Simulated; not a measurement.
**Single-point calculation of WS2**

WS2 (3 atoms in the cell), computed with DFT, PBE, plane waves, PAW, spin-polarised.

The structure derives from an entry of the Crystallography Open Database.

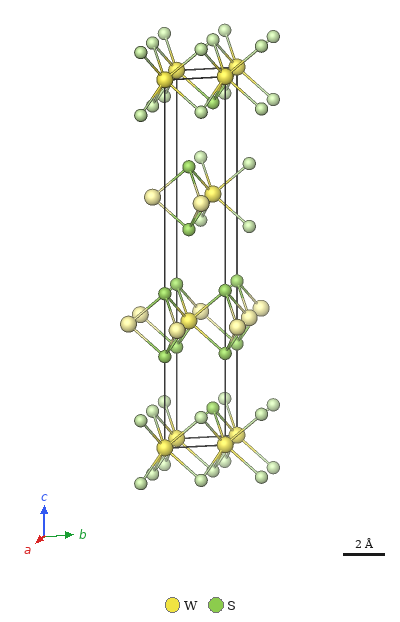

Fig. 1: The structure as given in the input (ball-and-stick view of the cell 3 times as large as that of the calculation, set on its symmetry axes, seen slightly off an axis; neighbours outside the cell are drawn fainter). An atom can appear more than once, as a periodic image. Near neighbours in the periodic cell (some may lie outside the picture): W has 6 S at 2.41 Å; S has 3 W at 2.41 Å.

Input file
```yaml
crystal:
  lattice:
    - [1.582112400887, 0.9134330205569, 6.139104749691]
    - [-1.582112400887, 0.9134330205569, 6.139104749691]
    - [-4.837070128125e-33, -1.826866041064, 6.139104749698]
  atoms:
    - { symbol: W, position: [-0.000670514499944, -0.000670514499944, -0.000670514499944], spin: 2.0 }
    - { symbol: S, position: [0.7513270019132, 0.7513270019132, 0.7513270019132] }
    - { symbol: S, position: [0.5806435125867, 0.5806435125867, 0.5806435125867] }
basis:
  ecutwfc: 420
  ecutrho_ratio: 4
kpoints:
  mp_grid: { grid: [3, 3, 3] }
hamiltonian:
  xc: pbe
scf:
  occupations: { method: gaussian, width: 0.05 }
output:
  forces: true
  stress: true
  write_density: true
  write_potential: true
  elf: true
  volumetric_format: npy
magnetization:
  spin_polarized: true
```

Run on 4 threads of Arm Neoverse V1, 24 GiB of memory available, shared host.

Launched with:
```bash
dft run input.yaml --threads 4 --pin off --max-ram 8192MiB --backend cpu --events-out ev --progress --plain --runs-dir out
```

The program's output
```
basis.fft_grid_basis auto: the FFT boxes are laid along the combinations [[1, -1, 0], [0, 1, 0], [0, -1, 1]] of the cell's own vectors, 3.164, 6.405 and 3.164 Å long. The dense box has 24×45×24 points. Along the cell's own vectors, as sized, it would have 45×45×45, 3.52 times as many. Of the 6 symmetry operations that the crystal satisfies within crystal.symmetry.tolerance (time reversal apart; of a slab, those that keep its plane) the dense box along the cell's own vectors carries 6, and the one as laid loses 4 of those. basis.fft_grid_basis: typed keeps the cell's own vectors: state it where this run's energies or levels are differenced outside the engine with another run's, or held beside a run that keeps those vectors. Those combinations have planes normal to reciprocal vector 3, as the cell's own vectors have. Each planar average written beside output.write_density, output.write_potential has a row for each plane of the box: 24. The volumetric files lie along those combinations, not along the cell's own vectors: a cube or XSF file states them, and fields.json those of NumPy files.
Engine: dft, aarch64-unknown-linux-gnu
Pseudopotentials: kind: paw
Pseudopotential: W, paw, valence charge 14, recommended cutoff 420 eV (normal), W.paw
Pseudopotential: S, paw, valence charge 6, recommended cutoff 420 eV (normal), S.paw
Functional definition: PBE
  parameter kappa = 0.804
  parameter beta = 0.06672455060314922
  exchange = pbe_x(kappa = kappa, mu = beta*pi^2/3)
  correlation = pbe_c(beta = beta)
Crystal: 3 atoms, lattice volume = 53.232 Å³
Basis set: ecut = 420 eV, 1011 PW (Γ), FFT grids on a1−a2, a2, −a2+a3, exchange–correlation on 48×90×48 points (8 copies of the dense FFT grid, shifted against one another)
Bands: 18, of which v1, the nominal top of the filled ones, is band 13 counted from 1 (12 counted from 0)
Symmetry: 6 space group operations
Space group: R3m (ITA 160), of the structure as read, at distance tolerance 3.8e-5 Å
Magnetic group: BNS 160.65 (UNI 1295), of the structure as read, at distance tolerance 3.8e-5 Å
k-points: 6 of 27 (time reversal used)
Non-local potential: W, projectors of the file, l = 0: 3, l = 1: 2, l = 2: 2, l = 3: 1
Non-local potential: S, projectors of the file, l = 0: 2, l = 1: 2, l = 2: 2
PAW form: soft (Blöchl's): semilocal exchange-correlation on the pseudo side does not see the compensation charge
PAW one-centre angular grid: W, 590 points (default); XC on 64 Gauss nodes
PAW one-centre angular grid: S, 110 points (default); XC on 64 Gauss nodes
Initial density: superposition of atomic densities (chi_scale 0.1, normalization cell)
Starting moments: Σ|m| = 2 μB on 1 of 3 sites
Initial wavefunctions: pseudopotential atomic-orbital guess
Functional: x = pbe(κ = 0.804, μ = 0.2195149727645171), c = pbe(β = 0.06672455060314922)
SCF iter   1: F=—  HF=-12191.980416 eV  |F-HF|=—  |Δ(HF+E_count)|=         —  Δρ=5.10e-2 (↑5.10e-2 ↓3.54e-2)  dr2=1.27e0  dr2_m=6.72e-1  M=0.000 μB ∫|m|=0.233 μB  β_m=0.30  ethr=3.10e-3  ⟨swp⟩=6.0  Hψ=1255  notcnv=0
Mixer restart at iter 1: flushing history
preconditioner: auto → none  [insulator: Δε(μ)=0.991 eV  Ē_g=9.754 eV  σ=0.050 eV  W_gap=1.00  n_scr=16 (ndim 8)  ℏωp=21.6 eV  f_vac=0.001  D(μ)=0.00/eV (n_scr^D=0)  ε∞_Penn≈5.9]
SCF iter   2: F=—  HF=-12191.424871 eV  |F-HF|=—  |Δ(HF+E_count)|=   5.56e-1  Δρ=3.17e-2 (↑3.17e-2 ↓2.66e-2)  dr2=2.62e-1  dr2_m=3.37e-1  M=0.000 μB ∫|m|=0.187 μB  β_m=0.47  ethr=3.10e-3  ⟨swp⟩=2.3  Hψ=438  notcnv=0  defer=12
SCF iter   3: F=—  HF=-12191.318786 eV  |F-HF|=—  |Δ(HF+E_count)|=   1.06e-1  Δρ=1.13e-2 (↑1.13e-2 ↓8.36e-3)  dr2=4.76e-2  dr2_m=4.00e-2  M=0.000 μB ∫|m|=0.097 μB  β_m=0.52  ethr=1.01e-3  ⟨swp⟩=2.4  Hψ=358  notcnv=0  defer=12
SCF iter   4: F=—  HF=-12191.315876 eV  |F-HF|=—  |Δ(HF+E_count)|=   2.91e-3  Δρ=5.96e-3 (↑2.16e-3 ↓5.96e-3)  dr2=1.05e-1  dr2_m=4.19e-3  M=0.000 μB ∫|m|=0.050 μB  β_m=0.41  ethr=1.83e-4  ⟨swp⟩=3.4  Hψ=454  notcnv=0  defer=12
SCF iter   5: F=—  HF=-12191.310535 eV  |F-HF|=—  |Δ(HF+E_count)|=   5.34e-3  Δρ=1.04e-3 (↑9.18e-4 ↓1.04e-3)  dr2=1.78e-4  dr2_m=3.91e-4  M=0.000 μB ∫|m|=0.027 μB  β_m=0.71  ethr=1.83e-4  ⟨swp⟩=3.0  Hψ=387  notcnv=0  defer=12
SCF iter   6: F=—  HF=-12191.310989 eV  |F-HF|=—  |Δ(HF+E_count)|=   4.54e-4  Δρ=3.18e-4 (↑2.15e-4 ↓3.18e-4)  dr2=4.11e-5  dr2_m=2.93e-5  M=0.000 μB ∫|m|=0.008 μB  β_m=0.85  ethr=6.85e-7  ⟨swp⟩=2.3  Hψ=426  notcnv=0  defer=12
SCF iter   7: F=—  HF=-12191.311019 eV  |F-HF|=—  |Δ(HF+E_count)|=   2.97e-5  Δρ=5.96e-5 (↑5.96e-5 ↓4.40e-5)  dr2=1.43e-5  dr2_m=4.34e-7  M=0.000 μB ∫|m|=0.001 μB  β_m=0.76  ethr=1.58e-7  ⟨swp⟩=2.0  Hψ=342  notcnv=0  defer=12
SCF iter   8: F=—  HF=-12191.311020 eV  |F-HF|=—  |Δ(HF+E_count)|=   1.09e-6  Δρ=4.83e-5 (↑4.83e-5 ↓4.53e-5)  dr2=1.63e-5  dr2_m=1.75e-7  M=0.000 μB ∫|m|=0.001 μB  β_m=0.55  ethr=5.49e-8  ⟨swp⟩=2.0  Hψ=312  notcnv=0  defer=12
SCF iter   9: F=—  HF=-12191.311018 eV  |F-HF|=—  |Δ(HF+E_count)|=   2.35e-6  Δρ=2.22e-5 (↑2.22e-5 ↓1.95e-5)  dr2=2.92e-6  dr2_m=4.87e-8  M=0.000 μB ∫|m|=0.000 μB  β_m=0.78  ethr=5.49e-8  ⟨swp⟩=1.2  Hψ=218  notcnv=0  defer=12
SCF iter  10: F=—  HF=-12191.311017 eV  |F-HF|=—  |Δ(HF+E_count)|=   3.77e-7  Δρ=4.72e-6 (↑4.72e-6 ↓4.25e-6)  dr2=9.91e-8  dr2_m=3.27e-9  M=0.000 μB ∫|m|=0.000 μB  β_m=0.82  ethr=1.12e-8  ⟨swp⟩=2.2  Hψ=253  notcnv=0  defer=12
SCF iter  11: F=—  HF=-12191.311017 eV  |F-HF|=—  |Δ(HF+E_count)|=  3.98e-10  Δρ=8.21e-7 (↑8.21e-7 ↓7.32e-7)  dr2=1.71e-9  dr2_m=1.64e-10  M=0.000 μB ∫|m|=0.000 μB  β_m=0.75  ethr=3.81e-10  ⟨swp⟩=2.1  Hψ=297  notcnv=0  defer=12
SCF iter  12: F=-12191.311017 eV  HF=-12191.311017 eV  |F-HF|=1.36e-10  |Δ(HF+E_count)|=  6.37e-11  Δρ=2.98e-7 (↑2.98e-7 ↓2.74e-7)  dr2=1.89e-10  dr2_m=1.72e-11  M=0.000 μB ∫|m|=0.000 μB  ethr=6.58e-12  ⟨swp⟩=11.8  Hψ=1389  notcnv=0
SCF 1 converged in 12 iterations: F = -12191.311017 eV  dr2 = 1.89e-10
  greatest PAW one-centre occupation: 1.000 electrons in one spin orbital (limit 2), on the W atom at site 0 (counted from 0), in its partial waves of l = 0
```

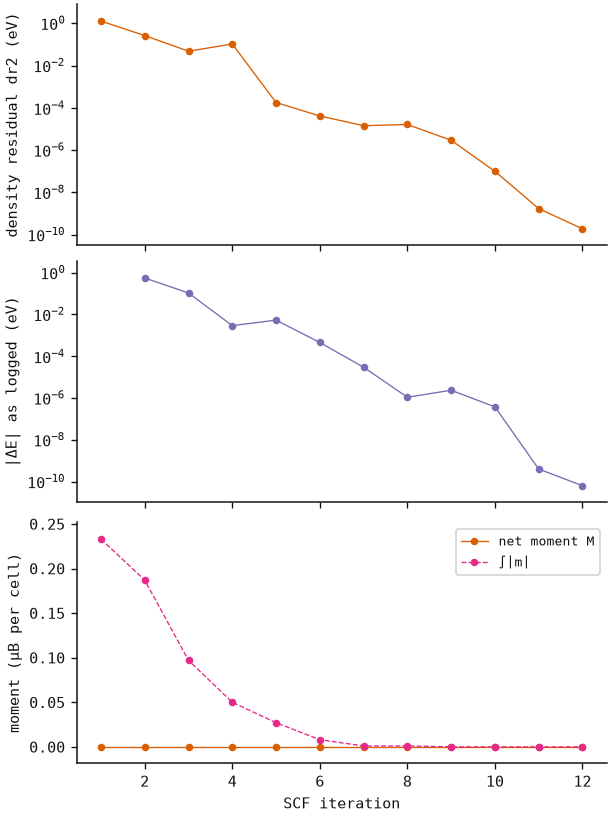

Fig. 2: Convergence of the self-consistent field: density residual dr2, size of the energy change and magnetic moment against the SCF iteration. The residual comes down, with one marked jump up, by a factor of about 2, at step 4. The net moment stays at 0.0 μB per cell, and ∫|m| falls to zero.

```
WARN: the starting moments were not kept: the SCF closed with an absolute magnetisation of 4.8e-6 μB, where they sum to 2 μB in size (1 site). That is at most 0.1 of that sum. Measured as dr2_m measures the in/out step, that magnetisation stands 2.5e-12 eV from none, at or under the dr2_threshold of 1.0e-7 eV: it is no larger than a step whose dr2_m would equal this threshold. The system may hold no moment; this SCF shows only that its start led to no more than that. To try another start: raise the starting moments (crystal.atoms[].spin, magnetization.per_species, magnetization.initial_magnetization, or on a non-collinear deck that types none of these the spinor_matrix: blocks that start its atoms; where the total moment is fixed, keep their sum and leave initial_magnetization as it is; typed ones take the place of any that the run laid by itself, positive ones on a crystal's lanthanoids without a Hubbard term where scf.initial_density.shell_occupations: [] is typed) or, if the notice of its spin-set hold's release reads "site moments contracting" or "site moments show no strong build", lengthen the hold (scf.mixing.spin_hold: { on: { confirm: 4 } }). Each may lead to a state that holds a moment. A second SCF, from the converged charge density, with the starting moments and any scf.initial_density.shell_occupations laid on it anew, would have followed, and was not run: the deck does not ask for one (magnetization.retry_lost_moments is false, the default). To let it run, set magnetization.retry_lost_moments: true and run the deck again, where that key's refused combinations let it; where memory then withholds it, that run's warning says so.
SCF converged after 12 iterations
Magnetization: 0.0000 μB (13.0000 up, 13.0000 down)
Absolute magnetization: 0.0000 μB (∫|ρ↑−ρ↓|, with the PAW one-centre terms)
Spin contamination: 0.0000 ħ² per cell (⟨S²⟩ above its minimum at these occupations)
Per-site moments (μB) at R_I (Å): [(5.856107079523332e-7, 0.9940527941965923), (-4.852020164549625e-7, 0.9940527941965923), (-2.687739292431101e-7, 0.9941607591739187)]
Free energy (F): -12191.311017 eV
Harris-Foulkes:  -12191.311017 eV  (|F-HF|=1.36e-10)
Internal energy: -12191.311017 eV  (E = F + TS)
E sigma→0 (E₀):  -12191.311017 eV
Fermi energy:    12.334268 eV
--- Per-component energies (eV) ---
  E_band       = -185.133382
  E_kinetic    = 667.118065
  E_local      = -1731.970150  (includes V_loc(G=0)·N_el)
  E_nonlocal   = 57.572182
  E_hartree    = 686.379930
  E_xc         = -462.408447
  E_vxc        = -415.390337  (∫ρ·V_xc dr)
  E_paw        = -9763.234988  (= ΣΔE_a)
  E_vpaw       = -135.222414  (= ΣTr[D̂ρ^β])
  E_aug_tail   = -0.000064  (compensation charges beyond the density's cutoff)
  E_ewald      = -1644.767545
  E_smearing   = -0.000000  (= −TS)
  E_closure    = 0.000000  (closes the sum)
  Σ components = -12191.311017   (vs F -12191.311017, Δ=0.00e0)
--- Forces (eV/Å), atoms counted from 1 ---
  atom   1  W     -0.00000000     0.00000000     0.01032334
  atom   2  S      0.00000000    -0.00000000    -0.23685715
  atom   3  S     -0.00000000     0.00000000     0.22653269
  max |Σ_I F_I| component: 1.13e-6 eV/Å
--- Stress (GPa, compression-positive) ---
        3.927263       0.000000      -0.000000
        0.000000       3.927263      -0.000000
       -0.000000      -0.000000       2.595920
  P = ⅓ Tr σ = 3.4835 GPa (34.835 kbar)
--- Band table (eV; the first three rows and the last of 12) ---
  k-point 0 ↑: bands = ["-62.7216", "-27.0756", "-26.8254", "-26.8254", "-3.8761", "-1.9062", "4.1201", "8.3184", "8.3184", "9.4927", "9.4927", "10.2546", "10.5285", "13.9662", "13.9662", "14.2502", "14.2502", "16.4561"]
  k-point 1 ↑: bands = ["-62.7079", "-27.0935", "-27.0262", "-26.8884", "-2.3344", "-1.4669", "5.1224", "6.2482", "6.7514", "7.9876", "9.4550", "9.5891", "9.8595", "13.4728", "13.8449", "15.1094", "15.4055", "17.7795"]
  k-point 2 ↑: bands = ["-62.7079", "-27.0935", "-27.0261", "-26.8884", "-2.2753", "-1.5504", "5.2293", "6.3168", "6.7717", "8.0605", "9.0144", "9.4722", "9.9575", "13.6762", "13.6989", "14.9370", "15.7445", "18.0503"]
  k-point 5 ↓: bands = ["-62.7079", "-27.0935", "-27.0262", "-26.8884", "-2.1595", "-1.6919", "5.3533", "6.2709", "6.7837", "8.0365", "8.8540", "9.5085", "9.9576", "13.7410", "14.1389", "14.6966", "15.6522", "17.4963"]
```

File rho_z.tsv
```
# z_ang	rho[e/angstrom^3]	rho_spin[e/angstrom^3]
# format = dft-planar-average/11
# lattice	1.582112401	0.913433021	6.139104750
# lattice	-1.582112401	0.913433021	6.139104750
# lattice	-0.000000000	-1.826866041	6.139104750
# sites	3
# site	74	0.000000000	-0.000000000	-0.012349076
# site	16	-0.000000000	0.000000000	13.837425498
# site	16	-0.000000000	0.000000000	10.693894038
0.000000	6.902290e-1	6.646503e-8
0.266882	6.483517e-1	5.797230e-8
0.533763	5.956484e-1	5.237687e-8
0.800645	5.283114e-1	4.338678e-8
1.067526	4.495173e-1	2.745536e-8
1.334408	3.723766e-1	6.581108e-9
1.601289	3.129649e-1	-1.429471e-8
1.868171	2.809586e-1	-3.231535e-8
2.135053	2.760878e-1	-4.742344e-8
2.401934	2.905109e-1	-5.943552e-8
2.668816	3.142514e-1	-6.713724e-8
2.935697	3.404650e-1	-6.999219e-8
3.202579	3.664574e-1	-6.874595e-8
3.469460	3.918038e-1	-6.343216e-8
3.736342	4.167308e-1	-5.131220e-8
4.003224	4.418557e-1	-2.812873e-8
4.270105	4.700493e-1	7.689098e-9
4.536987	5.068299e-1	5.199312e-8
4.803868	5.564932e-1	9.558309e-8
5.070750	6.170320e-1	1.272934e-7
5.337632	6.773285e-1	1.384838e-7
5.604513	7.207511e-1	1.283946e-7
5.871395	7.354111e-1	1.056975e-7
6.138276	7.219225e-1	8.251986e-8
```

File v_z.tsv
```
# z_ang	v_es[eV]	v_tot_up[eV]	v_tot_dn[eV]
# format = dft-planar-average/11
# xc	pbe
# density_cutoff_ev	1680
# datasets	W=:simpson_from_first_knot:soft	S=:simpson_from_first_knot:soft
# lattice	1.582112401	0.913433021	6.139104750
# lattice	-1.582112401	0.913433021	6.139104750
# lattice	-0.000000000	-1.826866041	6.139104750
# sites	3
# site	74	0.000000000	-0.000000000	-0.012349076
# site	16	-0.000000000	0.000000000	13.837425498
# site	16	-0.000000000	0.000000000	10.693894038
0.000000	3.323170e0	-8.331228e0	-8.331227e0
0.266882	4.344199e0	-6.873662e0	-6.873662e0
0.533763	5.396105e0	-5.351352e0	-5.351352e0
0.800645	6.463460e0	-3.824396e0	-3.824396e0
1.067526	7.557826e0	-2.322538e0	-2.322538e0
1.334408	8.622759e0	-9.342864e-1	-9.342869e-1
1.601289	9.531700e0	1.728765e-1	1.728754e-1
1.868171	1.009469e1	7.722605e-1	7.722589e-1
2.135053	1.017418e1	7.318089e-1	7.318070e-1
2.401934	9.789373e0	9.740260e-2	9.740068e-2
2.668816	9.097930e0	-9.514811e-1	-9.514830e-1
2.935697	8.215588e0	-2.263484e0	-2.263486e0
3.202579	7.165403e0	-3.752897e0	-3.752898e0
3.469460	6.014316e0	-5.288499e0	-5.288500e0
3.736342	4.898952e0	-6.723081e0	-6.723082e0
4.003224	3.922123e0	-7.987241e0	-7.987241e0
4.270105	3.065702e0	-9.102495e0	-9.102494e0
4.536987	2.316458e0	-1.006318e1	-1.006318e1
4.803868	1.749643e0	-1.079851e1	-1.079851e1
5.070750	1.435364e0	-1.123011e1	-1.123010e1
5.337632	1.358580e0	-1.132176e1	-1.132176e1
5.604513	1.478198e0	-1.107992e1	-1.107992e1
5.871395	1.816852e0	-1.051035e1	-1.051034e1
6.138276	2.437973e0	-9.587440e0	-9.587439e0
```

Summary

| quantity | value |
| --- | --- |
| outcome | converged |
| space group (tolerance 0.01 Å) | R3m (160) |
| electrons treated | 26 |
| free energy | −12191.3110 eV |
| Fermi energy | 12.334 eV |
| gap on the k-point mesh | 1.41 eV |
| net moment of the cell | 0.00 μB |
| integrated absolute moment | 0.00 μB |
| pressure | 3.48 GPa |
| largest force (length of the vector) | 0.237 eV/Å |
| wall time | 1.1 s (CPU time 3.5 s) |
| peak memory | 0.31 GiB |

Notes

Settings chosen away from the usual ones: kpoints.mp_grid.grid = [3, 3, 3]. These settings are looser than, or depart from, a standard set-up, so the numbers are not reference values for this system. The program warns: some starting moments were not kept. So coarse a mesh can miss the band edges, so the true gap of this method can be much smaller, or zero. Spin–orbit coupling is left out, which matters for W.
